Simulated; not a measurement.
**Pt12C: geometry relaxation (part 1 of 2)**

The run: geometry relaxation of Pt12C (slab, 13 atoms in the cell). Method and program: DFT PBE, scalar-relativistic, plane waves, PAW, PAW set soft_1, no spin polarisation.

The structure derives from an entry of the Crystallography Open Database. The input holds or restrains some coordinates. Forces given for the steps count only the free coordinates.

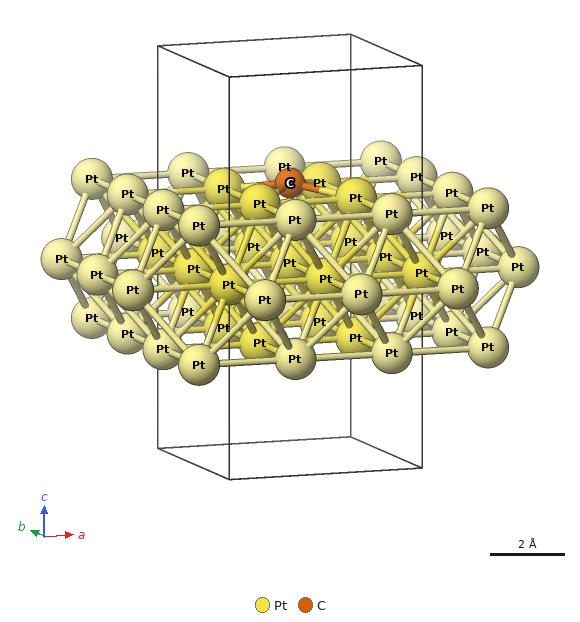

The structure as given in the input (ball-and-stick view of the cell of the calculation, with the vacuum cut short, seen slightly off an axis; neighbours outside the cell are drawn fainter). An atom can appear more than once, as a periodic image.

**Input file**
```yaml
crystal:
  lattice:
    - [5.6143281343, 0.0, 0.0]
    - [0.0, 5.6143281343, 0.0]
    - [0.0, 0.0, 19.3513792319]
  atoms:
    - { symbol: Pt, position: [0.25, 0.25, 0.2067036128] }
    - { symbol: Pt, position: [0.25, 0.75, 0.2067036128] }
    - { symbol: Pt, position: [0.75, 0.25, 0.2067036128] }
    - { symbol: Pt, position: [0.75, 0.75, 0.2067036128] }
    - { symbol: Pt, position: [0.0, 0.0, 0.3062504947] }
    - { symbol: Pt, position: [0.0, 0.5, 0.3062504947] }
    - { symbol: Pt, position: [0.5, 0.0, 0.3062504947] }
    - { symbol: Pt, position: [0.5, 0.5, 0.3062504947] }
    - { symbol: Pt, position: [0.25, 0.25, 0.4057271132] }
    - { symbol: Pt, position: [0.25, 0.75, 0.4057271132] }
    - { symbol: Pt, position: [0.75, 0.25, 0.4057271132] }
    - { symbol: Pt, position: [0.75, 0.75, 0.4057271132] }
    - { symbol: C, position: [0.5, 0.5, 0.4209158919] }
basis:
  ecutwfc: 420
kpoints:
  mp_grid: { grid: [5, 5, 1] }
hamiltonian:
  xc: pbe
  pseudopotentials: { kind: paw, paw: { folder: soft_1 } }
scf:
  occupations: { method: gaussian, width: 0.1 }
output:
  forces: true
  eigenvalues: true
relax:
  adjacent_minimum: "off"
  f_tol: 0.025
  max_steps: 16
  constraints:
    - { sites: [0, 1, 2, 3, 4, 5, 6, 7, 8, 9, 10, 11] }
    - { sites: [12], fix: xy }
efield:
  axis: 3
  dipole_correction: true
  ramp_width: 0.04
```

Command:
```bash
dft run input.yaml --threads 4 --pin off --max-ram 12288MiB --backend cpu --events-out ev --progress --plain --runs-dir out
```

**Output**
```
Engine: dft, aarch64-unknown-linux-gnu
Pseudopotentials: kind: paw
Pseudopotential: Pt, paw, valence charge 18, recommended cutoff 420 eV (normal), [file]
Pseudopotential: C, paw, valence charge 4, recommended cutoff 420 eV (normal), [file]
Functional definition: PBE
  parameter kappa = 0.804
  parameter beta = 0.06672455060314922
  exchange = pbe_x(kappa = kappa, mu = beta*pi^2/3)
  correlation = pbe_c(beta = beta)
Crystal: 13 atoms, lattice volume = 609.969 Å³
Basis set: ecut = 420 eV, 11901 PW (Γ), exchange–correlation on 80×80×270 points (8 copies of the dense FFT grid, shifted against one another)
Bands: 132, of which v1, the nominal top of the filled ones, is band 110 counted from 1 (109 counted from 0)
Symmetry: 8 space group operations
Space group: P4mm (ITA 99), of the structure as read, at distance tolerance 8.5e-5 Å
k-points: 6 of 25
Non-local potential: Pt, projectors of the file, l = 0: 3, l = 1: 2, l = 2: 2, l = 3: 1
Non-local potential: C, projectors of the file, l = 0: 2, l = 1: 2, l = 2: 1
PAW form: soft (Blöchl's): semilocal exchange-correlation on the pseudo side does not see the compensation charge
PAW one-centre angular grid: Pt, 590 points (default); XC on 64 Gauss nodes
PAW one-centre angular grid: C, 110 points (default); XC on 64 Gauss nodes
Initial density: superposition of atomic densities (neutral atoms: chi_scale 0, normalization atom)
Initial wavefunctions: pseudopotential atomic-orbital guess
Functional: x = pbe(κ = 0.804, μ = 0.2195149727645171), c = pbe(β = 0.06672455060314922)
SCF iter   1: F=—  HF=-150544.674216 eV  |F-HF|=—  |Δ(HF+E_count)|=         —  Δρ=5.55e-2  dr2=2.30e1  ethr=3.10e-3  p=0.000 e·Å  D=3.04e-6 V/Å  ΔV_dip=-0.00 eV  dr2_dipole=4.79e-2  V_vac-E_F(+/−)=4.74/4.74 eV  ⟨swp⟩=8.8  Hψ=3376  notcnv=0  defer=18
efield: sawtooth ramp at fractional position 0.7938 (placed from the atoms, in the widest stretch of the axis that holds none; the zero of the levels goes with the place), width 0.0400; the density the first Hamiltonian is built on has a dipole p = 0.000 e·Å; the dipole correction subtracts the counter field D = 3.04e-6 V/Å, which shifts the + side's vacuum level by -0.00 eV against the − side's; the planar-averaged density in the ramp window peaks in size at 7.6e-6 e/Å³
preconditioner: auto → LDOS  [metal: Δε(μ)=0.013 eV  Ē_g=6.885 eV  σ=0.100 eV  W_gap=0.07  n_scr=122 (ndim 8)  ℏωp=16.7 eV  f_vac=0.616  D(μ)=28.82/eV (n_scr^D=262)  β→1.0]
SCF iter   2: F=—  HF=-150541.235993 eV  |F-HF|=—  |Δ(HF+E_count)|=    3.44e0  Δρ=3.19e-2  dr2=8.11e0  ethr=3.10e-3  p=-0.037 e·Å  D=-1.11e-2 V/Å  ΔV_dip=0.21 eV  dr2_dipole=4.02e-1  V_vac-E_F(+/−)=5.81/5.60 eV  ⟨swp⟩=3.2  Hψ=1972  notcnv=0  defer=67
SCF iter   3: F=—  HF=-150539.677387 eV  |F-HF|=—  |Δ(HF+E_count)|=    1.56e0  Δρ=9.38e-3  dr2=9.85e-1  ethr=3.10e-3  p=-0.015 e·Å  D=-4.55e-3 V/Å  ΔV_dip=0.09 eV  dr2_dipole=9.39e-2  V_vac-E_F(+/−)=5.78/5.69 eV  ⟨swp⟩=2.5  Hψ=1590  notcnv=0  defer=72
SCF iter   4: F=—  HF=-150539.541019 eV  |F-HF|=—  |Δ(HF+E_count)|=   1.36e-1  Δρ=4.01e-3  dr2=5.15e-1  ethr=4.48e-4  p=-0.005 e·Å  D=-1.41e-3 V/Å  ΔV_dip=0.03 eV  dr2_dipole=5.01e-2  V_vac-E_F(+/−)=5.63/5.60 eV  ⟨swp⟩=2.0  Hψ=1244  notcnv=0  defer=72
SCF iter   5: F=—  HF=-150539.522336 eV  |F-HF|=—  |Δ(HF+E_count)|=   1.87e-2  Δρ=2.75e-3  dr2=1.83e-1  ethr=2.34e-4  p=-0.001 e·Å  D=-4.22e-4 V/Å  ΔV_dip=0.01 eV  dr2_dipole=1.98e-2  V_vac-E_F(+/−)=5.69/5.68 eV  ⟨swp⟩=2.0  Hψ=846  notcnv=0  defer=72
SCF iter   6: F=—  HF=-150539.512727 eV  |F-HF|=—  |Δ(HF+E_count)|=   9.61e-3  Δρ=1.25e-3  dr2=3.05e-2  ethr=8.32e-5  p=0.003 e·Å  D=9.52e-4 V/Å  ΔV_dip=-0.02 eV  dr2_dipole=1.41e-3  V_vac-E_F(+/−)=5.69/5.71 eV  ⟨swp⟩=1.8  Hψ=950  notcnv=0  defer=72
SCF iter   7: F=—  HF=-150539.511215 eV  |F-HF|=—  |Δ(HF+E_count)|=   1.51e-3  Δρ=5.55e-4  dr2=5.25e-3  ethr=1.39e-5  p=0.006 e·Å  D=1.63e-3 V/Å  ΔV_dip=-0.03 eV  dr2_dipole=6.25e-5  V_vac-E_F(+/−)=5.69/5.72 eV  ⟨swp⟩=2.2  Hψ=1023  notcnv=0  defer=66
SCF iter   8: F=—  HF=-150539.511095 eV  |F-HF|=—  |Δ(HF+E_count)|=   1.20e-4  Δρ=2.76e-4  dr2=1.48e-3  ethr=2.38e-6  p=0.004 e·Å  D=1.33e-3 V/Å  ΔV_dip=-0.03 eV  dr2_dipole=1.75e-4  V_vac-E_F(+/−)=5.69/5.72 eV  ⟨swp⟩=1.8  Hψ=886  notcnv=0  defer=66
SCF iter   9: F=—  HF=-150539.511098 eV  |F-HF|=—  |Δ(HF+E_count)|=   2.68e-6  Δρ=1.13e-4  dr2=2.05e-4  ethr=6.75e-7  p=0.003 e·Å  D=9.54e-4 V/Å  ΔV_dip=-0.02 eV  dr2_dipole=1.19e-5  V_vac-E_F(+/−)=5.69/5.71 eV  ⟨swp⟩=2.0  Hψ=904  notcnv=0  defer=66
SCF iter  10: F=—  HF=-150539.511107 eV  |F-HF|=—  |Δ(HF+E_count)|=   9.34e-6  Δρ=4.07e-5  dr2=3.43e-5  ethr=9.33e-8  p=0.003 e·Å  D=1.01e-3 V/Å  ΔV_dip=-0.02 eV  dr2_dipole=5.56e-6  V_vac-E_F(+/−)=5.69/5.71 eV  ⟨swp⟩=2.0  Hψ=1000  notcnv=0  defer=66
SCF iter  11: F=-150539.511108 eV  HF=-150539.511111 eV  |F-HF|=3.06e-6  |Δ(HF+E_count)|=   3.52e-6  Δρ=1.95e-5  dr2=5.38e-6  ethr=7.10e-9  p=0.003 e·Å  D=9.65e-4 V/Å  ΔV_dip=-0.02 eV  dr2_dipole=2.21e-7  V_vac-E_F(+/−)=5.69/5.71 eV  ⟨swp⟩=18.7  Hψ=3827  notcnv=0
SCF 1 converged in 11 iterations: F = -150539.511108 eV  dr2 = 5.38e-6
  greatest PAW one-centre occupation: 1.000 electrons in one spin orbital (limit 2), on the Pt atom at site 7 (counted from 0), in its partial waves of l = 0
relax step   1: F+E_penalty+E_count = -150539.51110763 eV  Δ(F+E_penalty+E_count) = +0.000e0 eV  max|allowed force component| = 3.521e-1 eV/Å  Δτ_max = 0.0000 Å  (11 SCF iters, dr2 threshold 1.56e-5 eV, accepted)
Initial density: handed on by an earlier stage of this run
Initial wavefunctions: those handed on with the density
iter 1 solved again at ethr=7.84e-7 eV; its pass at ethr=3.10e-3 eV (dr2=1.72e-3 eV) is discarded
SCF iter   1: F=—  HF=-150539.518580 eV  |F-HF|=—  |Δ(HF+E_count)|=         —  Δρ=5.93e-4  dr2=1.78e-3  ethr=7.84e-7  p=0.003 e·Å  D=9.65e-4 V/Å  ΔV_dip=-0.02 eV  dr2_dipole=4.85e-5  V_vac-E_F(+/−)=5.69/5.71 eV  ⟨swp⟩=2.2  Hψ=2309  notcnv=0  defer=47
efield: sawtooth ramp at fractional position 0.7938 (handed on by an earlier solve), width 0.0400; the density the first Hamiltonian is built on has a dipole p = 0.003 e·Å; the dipole correction subtracts the counter field D = 9.65e-4 V/Å, which shifts the + side's vacuum level by -0.02 eV against the − side's; the planar-averaged density in the ramp window peaks in size at 8.3e-6 e/Å³
preconditioner: auto → LDOS  [metal: Δε(μ)=0.012 eV  Ē_g=7.073 eV  σ=0.100 eV  W_gap=0.07  n_scr=122 (ndim 8)  ℏωp=16.7 eV  f_vac=0.615  D(μ)=29.06/eV (n_scr^D=262)  β→1.0]
SCF iter   2: F=—  HF=-150539.518533 eV  |F-HF|=—  |Δ(HF+E_count)|=   4.65e-5  Δρ=3.26e-4  dr2=1.28e-3  ethr=7.84e-7  p=0.002 e·Å  D=5.30e-4 V/Å  ΔV_dip=-0.01 eV  dr2_dipole=3.77e-5  V_vac-E_F(+/−)=5.70/5.71 eV  ⟨swp⟩=3.0  Hψ=1340  notcnv=0  defer=47
SCF iter   3: F=—  HF=-150539.518241 eV  |F-HF|=—  |Δ(HF+E_count)|=   2.92e-4  Δρ=9.48e-5  dr2=1.77e-4  ethr=5.84e-7  p=0.003 e·Å  D=9.31e-4 V/Å  ΔV_dip=-0.02 eV  dr2_dipole=1.25e-5  V_vac-E_F(+/−)=5.69/5.71 eV  ⟨swp⟩=2.2  Hψ=1317  notcnv=0  defer=47
SCF iter   4: F=—  HF=-150539.518221 eV  |F-HF|=—  |Δ(HF+E_count)|=   1.97e-5  Δρ=4.29e-5  dr2=4.43e-5  ethr=8.06e-8  p=0.003 e·Å  D=8.76e-4 V/Å  ΔV_dip=-0.02 eV  dr2_dipole=9.00e-6  V_vac-E_F(+/−)=5.70/5.71 eV  ⟨swp⟩=2.2  Hψ=1101  notcnv=0  defer=47
SCF iter   5: F=—  HF=-150539.518222 eV  |F-HF|=—  |Δ(HF+E_count)|=   6.87e-7  Δρ=2.29e-5  dr2=1.04e-5  ethr=2.01e-8  p=0.003 e·Å  D=9.25e-4 V/Å  ΔV_dip=-0.02 eV  dr2_dipole=8.62e-7  V_vac-E_F(+/−)=5.69/5.71 eV  ⟨swp⟩=2.2  Hψ=1034  notcnv=0  defer=47
SCF iter   6: F=-150539.518222 eV  HF=-150539.518222 eV  |F-HF|=9.05e-7  |Δ(HF+E_count)|=   2.45e-7  Δρ=1.13e-5  dr2=1.66e-6  ethr=3.52e-9  p=0.003 e·Å  D=9.18e-4 V/Å  ΔV_dip=-0.02 eV  dr2_dipole=8.12e-8  V_vac-E_F(+/−)=5.69/5.71 eV  ⟨swp⟩=12.2  Hψ=3095  notcnv=0
SCF 2 converged in 6 iterations: F = -150539.518222 eV  dr2 = 1.66e-6
  greatest PAW one-centre occupation: 1.000 electrons in one spin orbital (limit 2), on the Pt atom at site 4 (counted from 0), in its partial waves of l = 0
relax step   2: F+E_penalty+E_count = -150539.51822151 eV  Δ(F+E_penalty+E_count) = -7.114e-3 eV  max|allowed force component| = 3.037e-1 eV/Å  Δτ_max = 0.0217 Å  (6 SCF iters, dr2 threshold 7.75e-6 eV, accepted)
SCF iter   1: F=—  HF=-150539.552848 eV  |F-HF|=—  |Δ(HF+E_count)|=         —  Δρ=3.59e-3  dr2=6.19e-2  ethr=3.41e-4  p=0.003 e·Å  D=9.18e-4 V/Å  ΔV_dip=-0.02 eV  dr2_dipole=1.99e-3  V_vac-E_F(+/−)=5.69/5.71 eV  ⟨swp⟩=4.0  Hψ=1726  notcnv=0  defer=63
efield: sawtooth ramp at fractional position 0.7938 (handed on by an earlier solve), width 0.0400; the density the first Hamiltonian is built on has a dipole p = 0.003 e·Å; the dipole correction subtracts the counter field D = 9.18e-4 V/Å, which shifts the + side's vacuum level by -0.02 eV against the − side's; the planar-averaged density in the ramp window peaks in size at 8.3e-6 e/Å³
preconditioner: auto → LDOS  [metal: Δε(μ)=0.003 eV  Ē_g=7.031 eV  σ=0.100 eV  W_gap=0.02  n_scr=122 (ndim 8)  ℏωp=16.7 eV  f_vac=0.614  D(μ)=28.20/eV (n_scr^D=260)  β→1.0]
SCF iter   2: F=—  HF=-150539.548096 eV  |F-HF|=—  |Δ(HF+E_count)|=   4.75e-3  Δρ=1.85e-3  dr2=4.38e-2  ethr=2.81e-5  p=-0.008 e·Å  D=-2.23e-3 V/Å  ΔV_dip=0.04 eV  dr2_dipole=1.64e-3  V_vac-E_F(+/−)=5.74/5.70 eV  ⟨swp⟩=3.0  Hψ=1523  notcnv=0  defer=65
SCF iter   3: F=—  HF=-150539.538099 eV  |F-HF|=—  |Δ(HF+E_count)|=   1.00e-2  Δρ=5.58e-4  dr2=6.06e-3  ethr=1.99e-5  p=0.002 e·Å  D=6.24e-4 V/Å  ΔV_dip=-0.01 eV  dr2_dipole=3.49e-4  V_vac-E_F(+/−)=5.69/5.70 eV  ⟨swp⟩=2.2  Hψ=1175  notcnv=0  defer=65
SCF iter   4: F=—  HF=-150539.537204 eV  |F-HF|=—  |Δ(HF+E_count)|=   8.95e-4  Δρ=2.18e-4  dr2=1.28e-3  ethr=2.75e-6  p=0.001 e·Å  D=1.61e-4 V/Å  ΔV_dip=-0.00 eV  dr2_dipole=3.02e-4  V_vac-E_F(+/−)=5.70/5.70 eV  ⟨swp⟩=3.0  Hψ=1397  notcnv=0  defer=65
SCF iter   5: F=—  HF=-150539.536934 eV  |F-HF|=—  |Δ(HF+E_count)|=   2.70e-4  Δρ=1.12e-4  dr2=3.21e-4  ethr=5.82e-7  p=0.001 e·Å  D=3.65e-4 V/Å  ΔV_dip=-0.01 eV  dr2_dipole=5.30e-5  V_vac-E_F(+/−)=5.70/5.70 eV  ⟨swp⟩=1.5  Hψ=917  notcnv=0  defer=65
SCF iter   6: F=—  HF=-150539.536931 eV  |F-HF|=—  |Δ(HF+E_count)|=   2.27e-6  Δρ=5.16e-5  dr2=4.06e-5  ethr=1.46e-7  p=0.001 e·Å  D=3.46e-4 V/Å  ΔV_dip=-0.01 eV  dr2_dipole=4.14e-6  V_vac-E_F(+/−)=5.70/5.70 eV  ⟨swp⟩=1.3  Hψ=857  notcnv=0  defer=64
iter 7 did not close the SCF: its close was put off until two iterations running show no level that it waits for move by more than its bar (scf_convergence_deferred on its scf_iter line)
SCF iter   7: F=-150539.536932 eV  HF=-150539.536934 eV  |F-HF|=2.09e-6  |Δ(HF+E_count)|=   2.56e-6  Δρ=1.63e-5  dr2=3.83e-6  ethr=2.62e-9  p=0.001 e·Å  D=3.26e-4 V/Å  ΔV_dip=-0.01 eV  dr2_dipole=1.24e-7  V_vac-E_F(+/−)=5.70/5.70 eV  ⟨swp⟩=14.2  Hψ=3828  notcnv=0
SCF iter   8: F=-150539.536933 eV  HF=-150539.536935 eV  |F-HF|=1.29e-6  |Δ(HF+E_count)|=   6.47e-7  Δρ=1.09e-5  dr2=2.03e-6  ethr=1.74e-9  p=0.001 e·Å  D=3.31e-4 V/Å  ΔV_dip=-0.01 eV  dr2_dipole=7.37e-8  V_vac-E_F(+/−)=5.70/5.70 eV  ⟨swp⟩=7.0  Hψ=2673  notcnv=0
SCF 3 converged in 8 iterations: F = -150539.536933 eV  dr2 = 2.03e-6
relax step   3: F+E_penalty+E_count = -150539.53693337 eV  Δ(F+E_penalty+E_count) = -1.871e-2 eV  max|allowed force component| = 6.093e-2 eV/Å  Δτ_max = 0.1408 Å  (8 SCF iters, dr2 threshold 5.77e-6 eV, accepted)
SCF iter   1: F=—  HF=-150539.538260 eV  |F-HF|=—  |Δ(HF+E_count)|=         —  Δρ=7.02e-4  dr2=2.17e-3  ethr=1.06e-5  p=0.001 e·Å  D=3.31e-4 V/Å  ΔV_dip=-0.01 eV  dr2_dipole=3.77e-5  V_vac-E_F(+/−)=5.70/5.70 eV  ⟨swp⟩=3.0  Hψ=1460  notcnv=0  defer=58
efield: sawtooth ramp at fractional position 0.7938 (handed on by an earlier solve), width 0.0400; the density the first Hamiltonian is built on has a dipole p = 0.001 e·Å; the dipole correction subtracts the counter field D = 3.31e-4 V/Å, which shifts the + side's vacuum level by -0.01 eV against the − side's; the planar-averaged density in the ramp window peaks in size at 8.2e-6 e/Å³
preconditioner: auto → LDOS  [metal: Δε(μ)=0.011 eV  Ē_g=7.058 eV  σ=0.100 eV  W_gap=0.06  n_scr=122 (ndim 8)  ℏωp=16.7 eV  f_vac=0.614  D(μ)=28.33/eV (n_scr^D=260)  β→1.0]
SCF iter   2: F=—  HF=-150539.538055 eV  |F-HF|=—  |Δ(HF+E_count)|=   2.06e-4  Δρ=3.52e-4  dr2=1.56e-3  ethr=9.86e-7  p=0.003 e·Å  D=9.89e-4 V/Å  ΔV_dip=-0.02 eV  dr2_dipole=9.34e-5  V_vac-E_F(+/−)=5.69/5.71 eV  ⟨swp⟩=3.0  Hψ=1447  notcnv=0  defer=59
SCF iter   3: F=—  HF=-150539.537706 eV  |F-HF|=—  |Δ(HF+E_count)|=   3.49e-4  Δρ=1.00e-4  dr2=2.16e-4  ethr=7.08e-7  p=0.001 e·Å  D=4.34e-4 V/Å  ΔV_dip=-0.01 eV  dr2_dipole=1.92e-5  V_vac-E_F(+/−)=5.70/5.71 eV  ⟨swp⟩=2.2  Hψ=1095  notcnv=0  defer=59
SCF iter   4: F=—  HF=-150539.537692 eV  |F-HF|=—  |Δ(HF+E_count)|=   1.36e-5  Δρ=4.10e-5  dr2=5.24e-5  ethr=9.80e-8  p=0.002 e·Å  D=5.02e-4 V/Å  ΔV_dip=-0.01 eV  dr2_dipole=1.46e-5  V_vac-E_F(+/−)=5.70/5.71 eV  ⟨swp⟩=2.2  Hψ=1105  notcnv=0  defer=59
SCF iter   5: F=—  HF=-150539.537443 eV  |F-HF|=—  |Δ(HF+E_count)|=   2.49e-4  Δρ=2.09e-5  dr2=1.34e-5  ethr=2.38e-8  p=0.001 e·Å  D=4.45e-4 V/Å  ΔV_dip=-0.01 eV  dr2_dipole=2.06e-6  V_vac-E_F(+/−)=5.70/5.71 eV  ⟨swp⟩=2.0  Hψ=1083  notcnv=0  defer=59
SCF iter   6: F=—  HF=-150539.537443 eV  |F-HF|=—  |Δ(HF+E_count)|=   7.26e-8  Δρ=9.86e-6  dr2=1.76e-6  ethr=6.07e-9  p=0.002 e·Å  D=4.50e-4 V/Å  ΔV_dip=-0.01 eV  dr2_dipole=3.18e-7  V_vac-E_F(+/−)=5.70/5.71 eV  ⟨swp⟩=2.0  Hψ=983  notcnv=0  defer=59
SCF iter   7: F=—  HF=-150539.537444 eV  |F-HF|=—  |Δ(HF+E_count)|=   3.05e-7  Δρ=2.89e-6  dr2=1.21e-7  ethr=8.01e-10  p=0.002 e·Å  D=4.56e-4 V/Å  ΔV_dip=-0.01 eV  dr2_dipole=9.54e-9  V_vac-E_F(+/−)=5.70/5.71 eV  ⟨swp⟩=2.0  Hψ=1096  notcnv=0  defer=59
SCF iter   8: F=-150539.537444 eV  HF=-150539.537444 eV  |F-HF|=2.64e-8  |Δ(HF+E_count)|=   8.16e-8  Δρ=1.44e-6  dr2=2.79e-8  ethr=4.55e-11  p=0.002 e·Å  D=4.55e-4 V/Å  ΔV_dip=-0.01 eV  dr2_dipole=1.91e-10  V_vac-E_F(+/−)=5.70/5.71 eV  ⟨swp⟩=12.0  Hψ=3058  notcnv=0
SCF 4 converged in 8 iterations: F = -150539.537444 eV  dr2 = 2.79e-8
relax step   4: F+E_penalty+E_count = -150539.53744364 eV  Δ(F+E_penalty+E_count) = -5.103e-4 eV  max|allowed force component| = 2.242e-2 eV/Å  Δτ_max = 0.0273 Å  (8 SCF iters, accepted)
```

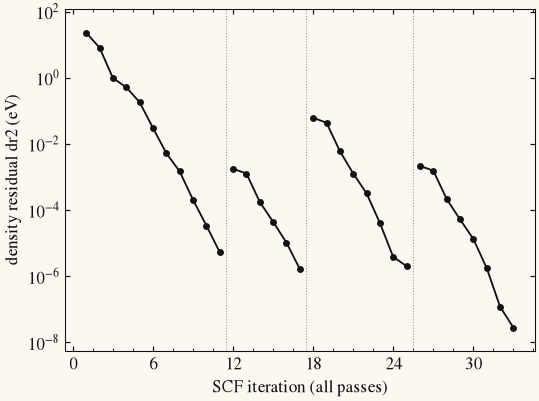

Convergence of the self-consistent field: density residual dr2 against the SCF iteration. The dotted lines part the SCF passes of the relaxation: geometry steps, rejected trials and re-solves on a re-selected basis. The passes take 11, 6, 8 and 8 iterations.

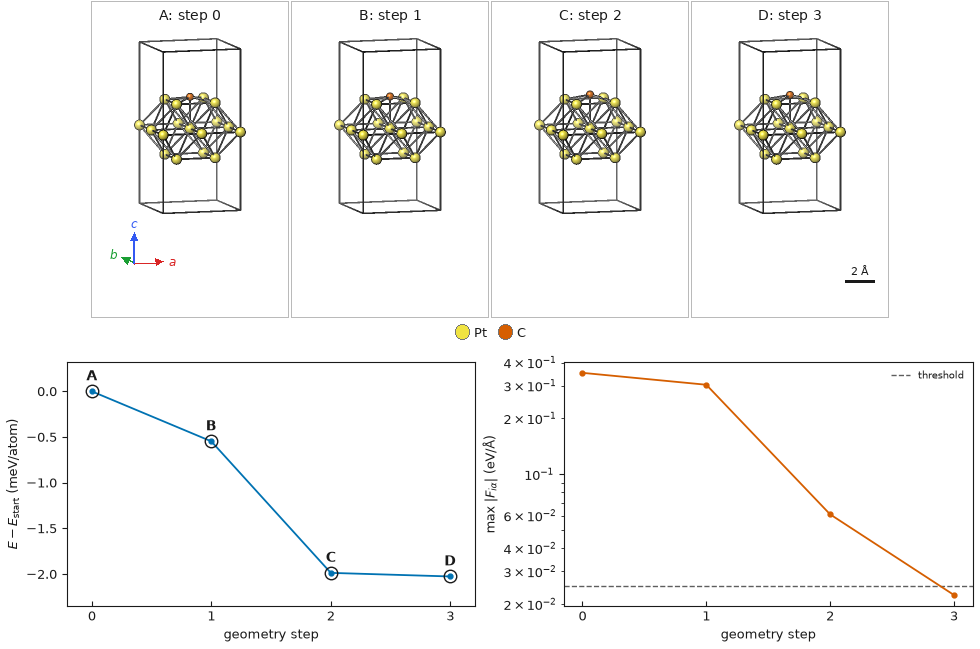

Frames of the restrained relaxation (ball-and-stick view of the cell of the calculation, with the vacuum cut short, seen slightly off an axis) above the curves, on which the letters mark them (the first geometry is step 0 here and step 1 in the log).

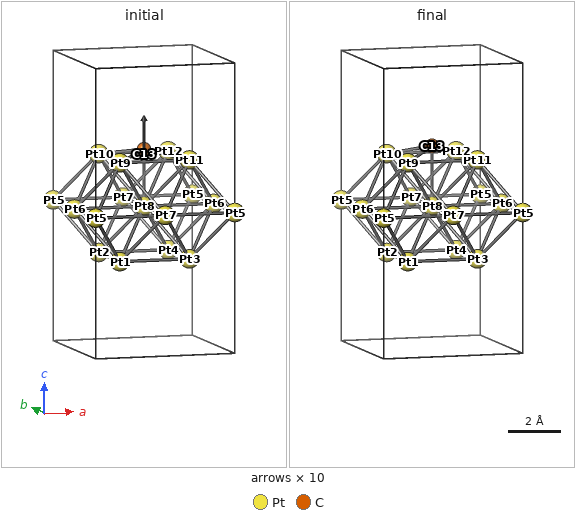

Before (left) and after (right) the restrained relaxation, at one scale (ball-and-stick view of the cell of the calculation, with the vacuum cut short, seen slightly off an axis). The black arrows give the displacements, magnified 10 times. The energy falls by 2.0 meV per atom in 3 geometry steps. Largest force component: 0.35 eV/Å at the start, 0.022 eV/Å at the end. The largest move is that of C13, 0.14 Å. Pt stays in place. The cell stays as it was. Among the contacts that change: Pt8–C13 2.219 → 2.354 Å, Pt10–C13 2.007 → 2.031 Å. Among the angles that change: Pt9–C13–Pt12 163.2° → 155.6°, Pt8–C13–Pt9 81.6° → 77.8°. (Atoms are counted from 1 in the order of the input.)

Timing: the PBE relaxation behind this (13 atoms in its input) took 1.8 min (wall time) on 4 threads of Arm Neoverse N1, with a peak memory of 1.8 GiB. The host was shared, and the program was a development build.
